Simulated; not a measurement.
**BP (F-43m):Pb_B, thermodynamic levels from a 54-atom cell**

Wanted: the transition levels of a substitutional impurity in BP (F-43m), from a cell of 54 host atoms with 1 B taken out and 1 Pb put in.

Calculated with an electronic-structure code; place-levels on r2SCAN runs: charge-transition levels and formation energies with image-charge correction and potential alignment at the atomic sites; PAW set soft_1.

## 1. The structure

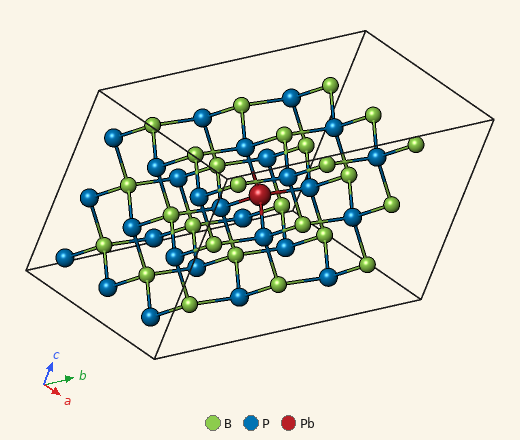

The cell as given, slightly off an axis (boron green, phosphorus blue, lead red).

The cell holds 54 atoms: 26 B, 27 P and 1 Pb. Its edges and angles: a = 9.623 Å, b = 9.623 Å, c = 9.623 Å, α = 60.0°, β = 60.0°, γ = 60.0°. It derives from BP (space group F-43m). Nearest the centre at fractional (0.667, 0.333, 0.667): Pb47 at 0.00 Å, P22 at 1.96 Å, P40 at 1.96 Å, P24 at 1.96 Å, P28 at 1.96 Å, B41 at 3.21 Å, B35 at 3.21 Å, B29 at 3.21 Å.

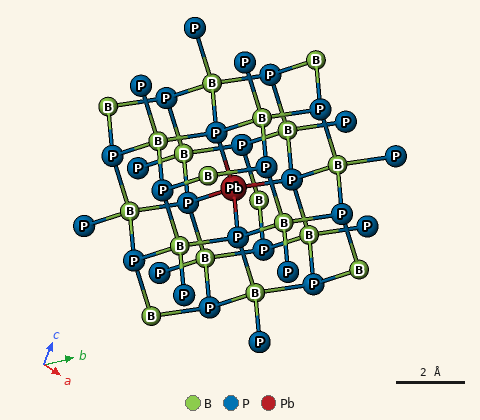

The atoms within 5 Å of the centre.

Structure file:

```xyz
54
Lattice="0.0000 6.8046 6.8046 6.8046 0.0000 6.8046 6.8046 6.8046 0.0000" Properties=species:S:1:pos:R:3 pbc="T T T"
B     0.0000    0.0000    0.0000
P     3.4023    3.4023    3.4023
B     2.2682    2.2682    0.0000
P     5.6705    5.6705    3.4023
B     4.5364    4.5364    0.0000
P     7.9386    7.9386    3.4023
B     2.2682    0.0000    2.2682
P     5.6705    3.4023    5.6705
B     4.5364    2.2682    2.2682
P     7.9386    5.6705    5.6705
B     6.8046    4.5364    2.2682
P    10.2068    7.9386    5.6705
B     4.5364    0.0000    4.5364
P     7.9386    3.4023    7.9386
B     6.8046    2.2682    4.5364
P    10.2068    5.6705    7.9386
B     9.0727    4.5364    4.5364
P    12.4750    7.9386    7.9386
B     0.0000    2.2682    2.2682
P     3.4023    5.6705    5.6705
B     2.2682    4.5364    2.2682
P     5.6705    7.9386    5.6705
B     4.5364    6.8046    2.2682
P     7.9386   10.2068    5.6705
B     2.2682    2.2682    4.5364
P     5.6705    5.6705    7.9386
B     4.5364    4.5364    4.5364
P     7.9386    7.9386    7.9386
B     6.8046    6.8046    4.5364
P    10.2068   10.2068    7.9386
B     4.5364    2.2682    6.8046
P     7.9386    5.6705   10.2068
B     6.8046    4.5364    6.8046
P    10.2068    7.9386   10.2068
B     9.0727    6.8046    6.8046
P    12.4750   10.2068   10.2068
B     0.0000    4.5364    4.5364
P     3.4023    7.9386    7.9386
B     2.2682    6.8046    4.5364
P     5.6705   10.2068    7.9386
B     4.5364    9.0727    4.5364
P     7.9386   12.4750    7.9386
B     2.2682    4.5364    6.8046
P     5.6705    7.9386   10.2068
B     4.5364    6.8046    6.8046
P     7.9386   10.2068   10.2068
Pb    6.8046    9.0727    6.8046
P    10.2068   12.4750   10.2068
B     4.5364    4.5364    9.0727
P     7.9386    7.9386   12.4750
B     6.8046    6.8046    9.0727
P    10.2068   10.2068   12.4750
B     9.0727    9.0727    9.0727
P    12.4750   12.4750   12.4750
```

The host's dielectric constants go in as inputs: 9.31 for the electrons alone, 9.42 with the ions, computed on the host (DFPT, PBEsol, on the r2SCAN cell), and a cell off the functional's own equilibrium shifts the ionic part.

The cell's shortest repeat is 9.6 Å.

## 2. Charge states

Levels follow from differences of total energies between charge states, each relaxed by itself.

Random displacements of about 0.05 Å break the site symmetry at the start, so that the relaxation can reach a distorted minimum if there is one. Forces are taken on a 2×2×2 shifted mesh. The cell holds 1 electron more than the neutral one, with a uniform background that keeps it neutral on the whole.

The sampling was tested on the host first: at the k-points planned (1x1x1 shifted 0.25 0.25 0.25) its energy lies 0.152 eV an atom from the dense-mesh value, so the final energies take a denser sampling.

One state's input; the others differ in charge, spin, start and seed, and in occupations where the table says so.

qm1.relax/input.yaml

```yaml
crystal:
  lattice:
    - [0.0, 2.26818541, 2.26818541]
    - [2.26818541, 0.0, 2.26818541]
    - [2.26818541, 2.26818541, 0.0]
  atoms:
    - { symbol: B, position: [0.0, 0.0, 0.0] }
    - { symbol: P, position: [0.75, 0.75, 0.75] }
  supercell: [3, 3, 3]
  defects: [{ substitution: { at: 46, symbol: Pb } }]
total_charge: -1
basis:
  ecutwfc: 500
  xc_grid: 2
hamiltonian:
  xc: r2scan
  pseudopotentials: { kind: paw, paw: { folder: soft_1 } }
kpoints:
  mp_grid: { grid: [2, 2, 2], shift: [0.5, 0.5, 0.5] }
scf:
  occupations: { method: fixed }
  max_iter: 60
output:
  forces: true
  charged_corrections: { epsilon: 9.31, static_epsilon: 9.42 }
relax:
  f_tol: 0.02
  max_steps: 80
  random_displacement: { amplitude: 0.05, seed: 1644 }
checkpoint:
  write: "../qm1.relax.run"
  compress: false
  write_wavefunctions: true
  write_every: 100000
```

On the command line:

```
> dft run input.yaml --threads 4 --pin off --max-ram 7536MiB --backend cpu --events-out ev --progress --plain --runs-dir out
```

The run of this state that the levels use, under r2SCAN:

qm1.point/input.yaml

```yaml
crystal:
  checkpoint: "../qm1.relax.run"
  host: checkpoint
total_charge: -1
basis:
  ecutwfc: 500
  xc_grid: 2
hamiltonian:
  xc: r2scan
  pseudopotentials: { kind: paw, paw: { folder: soft_1 } }
kpoints:
  mp_grid: { grid: [2, 2, 2], shift: [0.5, 0.5, 0.5] }
scf:
  occupations: { method: fixed }
  max_iter: 60
output:
  forces: true
  eigenvalues: true
  charged_corrections:
    epsilon: 9.31
    static_epsilon: 9.42
    defect_position: [0.666667, 0.333333, 0.666667]
  eigenstates: { localisation: true }
  populations: true
  band_densities: [{ bands: [v1, v1] }, { bands: [c1, c1] }]
  write_density: true
  write_potential: true
  volumetric_format: npy
  elf: true
checkpoint:
  read: "../qm1.relax.run"
  write: "../qm1.point.run"
  compress: false
  write_wavefunctions: false
  write_every: 100000
```

Relaxations under r2SCAN at a 2×2×2 shifted mesh; times on 4 threads of Intel Xeon Platinum 8559C (Emerald Rapids), shared host:

| charge | moment (μB) | occupations | outcome | steps | largest displacement against the far atoms (Å) | time |
| --- | --- | --- | --- | --- | --- | --- |
| −1 | 0 | fixed | converged | 7 | 0.41 | 90 s |
| 0 | 1 | fixed | converged | 7 | 0.40 | 3.2 min |
| +1 | 0 | fixed | converged | 6 | 0.38 | 80 s |
| +1 | 2 | fixed | converged | 7 | 0.44 | 3.6 min |
| −1 | 2 | fixed | converged | 7 | 0.41 | 3.6 min |

Single points under r2SCAN at a 2×2×2 shifted mesh; times on 4 threads of Intel Xeon Platinum 8559C (Emerald Rapids), shared host:

| charge | moment (μB) | occupations | outcome | time |
| --- | --- | --- | --- | --- |
| −1 | 0 | fixed | converged | 13 s |
| 0 | 1 | fixed | converged | 32 s |
| +1 | 0 | fixed | converged | 13 s |
| +1 | 2 | fixed | converged | 27 s |
| −1 | 2 | fixed | converged | 26 s |

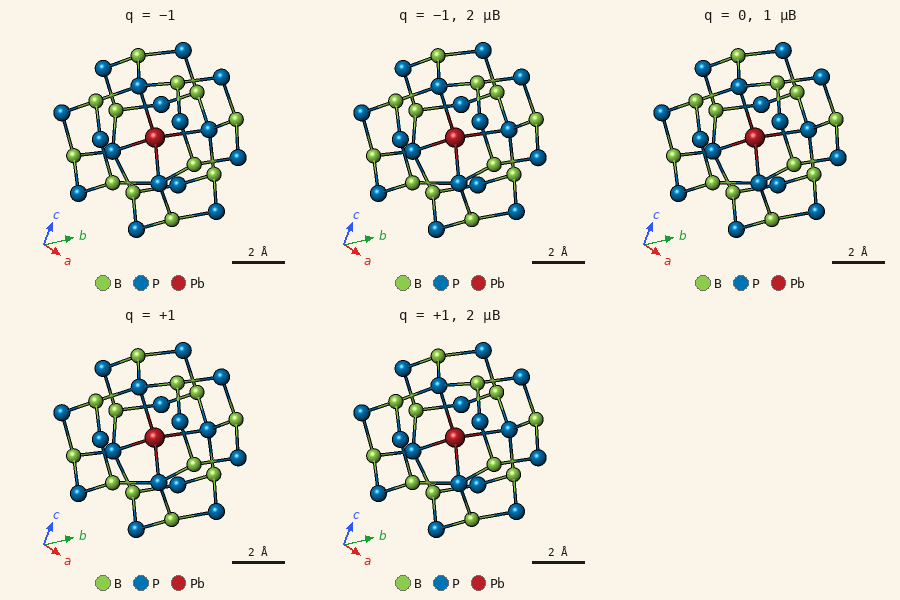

The structures near the centre after relaxation with r2SCAN, by charge.

Distances (Å) from Pb47 to the nearest atoms after relaxation with r2SCAN:

| charge | moment (μB) | 1. | 2. | 3. | 4. | 5. | 6. |
| --- | --- | --- | --- | --- | --- | --- | --- |
| −1 | 0 | P 2.38 | P 2.38 | P 2.38 | P 2.38 | B 3.26 | B 3.26 |
| −1 | 2 | P 2.37 | P 2.37 | P 2.37 | P 2.37 | B 3.26 | B 3.26 |
| 0 | 1 | P 2.36 | P 2.36 | P 2.36 | P 2.36 | B 3.26 | B 3.26 |
| +1 | 0 | P 2.34 | P 2.34 | P 2.34 | P 2.34 | B 3.26 | B 3.26 |
| +1 | 2 | P 2.36 | P 2.38 | P 2.39 | P 2.40 | B 3.25 | B 3.25 |

## 3. Placing the levels, r2SCAN

A charged cell interacts with its images and the background, and its potential has another zero than the host's. place-levels removes the first by a point-charge model, screened by the static dielectric constant since the ions have relaxed around the charge, and the second by comparing potentials at atoms far from the defect.

The host is a run of the defect-free crystal in the same cutoffs, grids and k-points, so that basis and sampling errors cancel in part in the differences. The host is run in a cell of 2 atoms on a matching mesh. Its band edges are searched through the zone by a band path, so the gap is smaller than, or equal to, that on the mesh. Chemical potentials are energies per atom of B (alpha-rhombohedral (B12)) and Pb (fcc), run with the same functional and cutoff.

levels.point.yaml

```yaml
host:
  run: host.point.run
states: [qm1.point.run, q0_M1.point.run, qp1.point.run, qp1_M2.point.run, qm1_M2.point.run]
geometry_from:
  qm1.point.run: qm1.relax.run
  q0_M1.point.run: q0_M1.relax.run
  qp1.point.run: qp1.relax.run
  qp1_M2.point.run: qp1_M2.relax.run
  qm1_M2.point.run: qm1_M2.relax.run
  host.point.run: host.relax.run
chemical_potentials:
  B:
    energy: -156.554104
    dataset: <sha256 of the dataset>
  Pb:
    energy: -11922.911313
    dataset: "<sha256 of the dataset>"
epsilon: 9.31
static_epsilon: 9.42
vertical:
  - { from: qm1.point.run, to: qm1.point_neutral.run }
  - { from: qp1.point.run, to: qp1.point_neutral.run }
  - { from: qp1_M2.point.run, to: qp1_M2.point_neutral.run }
  - { from: qm1_M2.point.run, to: qm1_M2.point_neutral.run }
```

On the command line:

```
> dft place-levels levels.point.yaml -- --threads 4 --pin off --max-ram 7536MiB
```

Numbers of over 12 decimals in the logs are rounded to 6 here.

Log:

```text
[... repeated set-up lines and file paths are left out, and long positions are rounded to six places ...]
(+1/0) 1.225 eV above the valence edge, 0.183 eV under the conduction edge
(0/-1) 1.466 eV above the valence edge (+1.610 eV without the band-filling correction), in the conduction band
formation energy of charge +1: +6.363 eV with the Fermi level at the valence edge
formation energy of charge 0: +7.587 eV with the Fermi level at the valence edge
formation energy of charge -1: +9.054 eV with the Fermi level at the valence edge
vertical -1 to 0: no energy, since no alignment is typed
  the change from vertical[0].from (qm1.point.run) to vertical[0].to (qm1.point_neutral.run): by its potential at epsilon 9.31 it stands at 0.579 0.246 0.578, with an rms radius of about 4.4 Å (2.5 2.5 2.5 Å across the planes of the cell's vectors); [...]
vertical +1 to 0: no energy, since no alignment is typed
  the change from vertical[1].from (qp1.point.run) to vertical[1].to (qp1.point_neutral.run): by its potential at epsilon 9.31 it stands at 0.581 0.247 0.580, with an rms radius of about 4.1 Å (2.4 2.4 2.4 Å across the planes of the cell's vectors); [...]
vertical +1 to 0: no energy, since no alignment is typed
  the change from vertical[2].from (qp1_M2.point.run) to vertical[2].to (qp1_M2.point_neutral.run): by its potential at epsilon 9.31 it stands at 0.603 0.269 0.604, with an rms radius of about 3.7 Å (2.1 1.9 2.4 Å across the planes of the cell's vectors); [...]
vertical -1 to 0: no energy, since no alignment is typed
[...]
of states[0] (qm1.point.run): it parts from the run at its places by a charge that spreads by about 2.5 Å along one vector (1.4 Å or more is wide), by its potential at epsilon 9.31, taken for that of held ions (one typed too small widens it), where the cell [...]
  of states[3] (qp1_M2.point.run): it parts from the run at its places by a charge that spreads by about 2.4 Å along one vector (1.4 Å or more is wide), by its potential at epsilon 9.31, taken for that of held ions (one typed too small widens it), where the [...]
  of states[4] (qm1_M2.point.run): it parts from the run at its places by a charge that spreads by about 2.6 Å along one vector (1.4 Å or more is wide), by its potential at epsilon 9.31, taken for that of held ions (one typed too small widens it), where the [...]
  of vertical[0].from (qm1.point.run): it parts from the run at its places by a charge that spreads by about 2.5 Å along one vector (1.4 Å or more is wide), by its potential at epsilon 9.31, taken for that of held ions (one typed too small widens it), where [...]
  of vertical[0].to (qm1.point_neutral.run): stability_check_not_made
  of vertical[1].from (qp1.point.run): it parts from the run at its places by a charge that spreads by about 2.4 Å along one vector (1.4 Å or more is wide), by its potential at epsilon 9.31, taken for that of held ions (one typed too small widens it), where [...]
  of vertical[1].to (qp1.point_neutral.run): stability_check_not_made
  of vertical[2].from (qp1_M2.point.run): its moments are held at its close (magnetization.spin_locking), by a field of 0.756 eV a Bohr magneton, and its energy and levels are of the state that this holds: a run that lets them go can end lower; [...]
  of vertical[2].to (qp1_M2.point_neutral.run): stability_check_not_made
  of vertical[3].from (qm1_M2.point.run): its moments are held at its close (magnetization.spin_locking), by a field of 0.322 eV a Bohr magneton, and its energy and levels are of the state that this holds: a run that lets them go can end lower; [...]
  of vertical[3].to (qm1_M2.point_neutral.run): stability_check_not_made
```

Run time: 0.44 s. Hardware: 4 threads of Intel Xeon Platinum 8559C (Emerald Rapids), shared host.

Levels between the charges placed, in eV above the valence top:

|  | gap (eV) | (+1/0) | (0/−1) |
| --- | --- | --- | --- |
| r2SCAN | 1.41 | 1.22 | 1.47 |

Corrections by state:

| charge | moment (μB) | image terms and alignment (eV) | band filling (eV) | ε used | over the lowest of its charge, as the program ranks them, band filling apart (eV) |
| --- | --- | --- | --- | --- | --- |
| +1 | 0.0 | 0.742 | - | 9.42 | 0.000 |
| 0 | 1.0 | 0.000 | - | - | 0.000 |
| −1 | 0.0 | -0.365 | -0.144 | 9.42 | 0.000 |
| +1 | 2.0 | 0.703 | - | 9.42 | 1.568 |
| −1 | 2.0 | -0.377 | - | 9.42 | 0.603 |

The charged structures listed were also run neutral, and place-levels reads from each pair, by the potential or the spins, how wide the charge is by which they differ; that can be the carrier of either run.

| charge | rms radius (Å) | spread where it is widest against the cell (Å) | wide from (Å) | reading |
| --- | --- | --- | --- | --- |
| +1 | 4.1 | 2.40 | 1.36 | wide |
| −1 | 4.4 | 2.52 | 1.36 | wide |

The neutral runs of these pairs need not share the spin of the lowest neutral state, and very wide values only mean spread over the cell.

From the program's caveats on the states, each cut to its opening words:

- charge +1, +1 (2 μB): it parts from the run at its places by a charge that spreads by about 2.4 Å along one vector (1.4 Å or more is wide), by its potential at epsilon 9.31, taken [...]
- charge 0 (1 μB): its alignment with the host at atomic sites is doubtful: the mean over the far sites moves by +0.0646 eV from their farther parts to their nearer, more than [...]
- charge 0 (1 μB), +1 (2 μB), −1 (2 μB): flagged: stability check not made
- charge −1: it parts from the run at its places by a charge that spreads by about 2.5 Å along one vector (1.4 Å or more is wide), by its potential at epsilon 9.31, taken [...]
- charge −1: a band-filling correction moves a carrier to the host's band edge, which changes its energy by -0.144 eV
- charge −1: its alignment with the host at atomic sites is doubtful: the mean over the far sites moves by +0.0814 eV from their farther parts to their nearer, more than [...]
- charge +1 (2 μB): its moments are held at its close (magnetization.spin_locking), by a field of 0.756 eV a Bohr magneton, and its energy and levels are of the state that this [...]
- charge +1 (2 μB), −1 (2 μB): filled levels lie above empty ones at the fixed electron count
- charge −1 (2 μB): it parts from the run at its places by a charge that spreads by about 2.6 Å along one vector (1.4 Å or more is wide), by its potential at epsilon 9.31, taken [...]
- charge −1 (2 μB): its alignment with the host at atomic sites is doubtful: the mean over the far sites moves by +0.0763 eV from their farther parts to their nearer, more than [...]
- charge −1 (2 μB): its moments are held at its close (magnetization.spin_locking), by a field of 0.322 eV a Bohr magneton, and its energy and levels are of the state that this [...]

Chemical potentials of the elements' reference phases, run alike. Formation energies (elemental references), with the Fermi level at the valence top and at the conduction bottom (gap 1.41 eV):

| charge | at valence top (eV) | at conduction bottom (eV) | correction included (eV) |
| --- | --- | --- | --- |
| +1 | 6.36 | 7.77 | 0.74 |
| 0 | 7.59 | 7.59 | 0.00 |
| −1 | 9.05 | 7.65 | -0.51 |

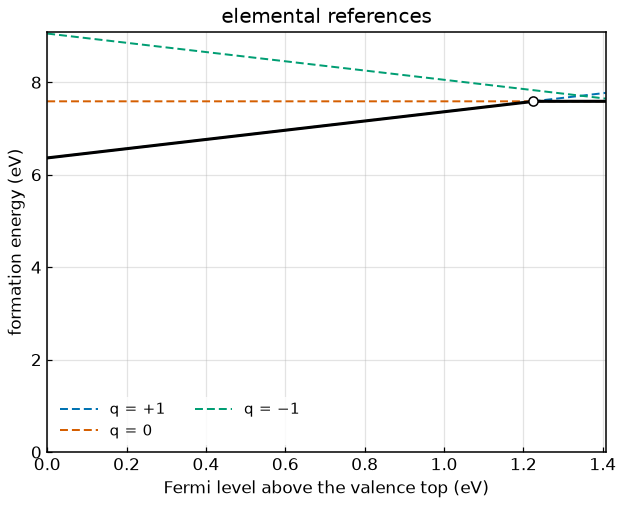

Formation energy against Fermi level; the thick line follows the lowest charge state and circles mark the transition levels.

## 4. Results

```
gap of the host                                                             : 1.41 eV (r2SCAN)
level (plus 1/0)                                                            : 1.22 eV above the valence top
level (0/minus 1)                                                           : 1.47 eV above the valence top, past the conduction bottom (1.61 eV above the valence top without the band-filling term)
lowest of the charges placed, just above the valence top (0.02 eV)          : +1
lowest of the charges placed, just below the conduction bottom (0.02 eV)    : 0
lowest formation energy at mid-gap of the charges run, elemental references : 7.07 eV
```

**Reading.** Of the charges placed (−1, 0 and +1), the lowest changes at 1.22 eV (+1/0) above the valence top, in a gap of 1.41 eV. (+1/0) lies nearer to a band edge than the share of the finite-size correction in it (0.74 eV), and that correction holds for a localised charge alone. Charges above +1 were not placed, so these runs say nothing of levels that involve them. States placed: +1 at 0 μB and 2 μB; 0 at 1 μB; −1 at 0 μB and 2 μB. Other spin states or structures, where not listed, weren't placed. The program finds carriers beyond a band edge of the host and adds a band-filling term at charge −1 (-0.14 eV); steps to such a charge show no bound level, and a defect level inside a band would be read the same way. Pb is taken at its element; compounds, which aren't counted here, bound the chemical potentials and would shift these formation energies. The program doubts the alignment of potentials for at least one state, a sign that the cell is small. What this leaves open: r2SCAN makes the gap too small and tends to spread out bound carriers; spin–orbit coupling, which can matter with heavy atoms, is left out.

[Logs are printed without paths, hosts, clocks, repeated set-up lines and the standing remarks that a program may print on its own settings, such as how far it seeks lower states.]

[Hosts, paths, dates, database ids (printed as entryN), source tags and the programs' standing remarks are cut or masked in the printed files.]

[Where a table of states has a column of steps, it counts the stored structures, which are thinned; the runs took as many ionic steps or more.]

[A defect's name tells the site on which it was built; relaxed atoms can leave that site.]

[For some hosts the program warned that the k-mesh of the response run may be too coarse for force constants and the static dielectric constant; such warnings are not shown here.]
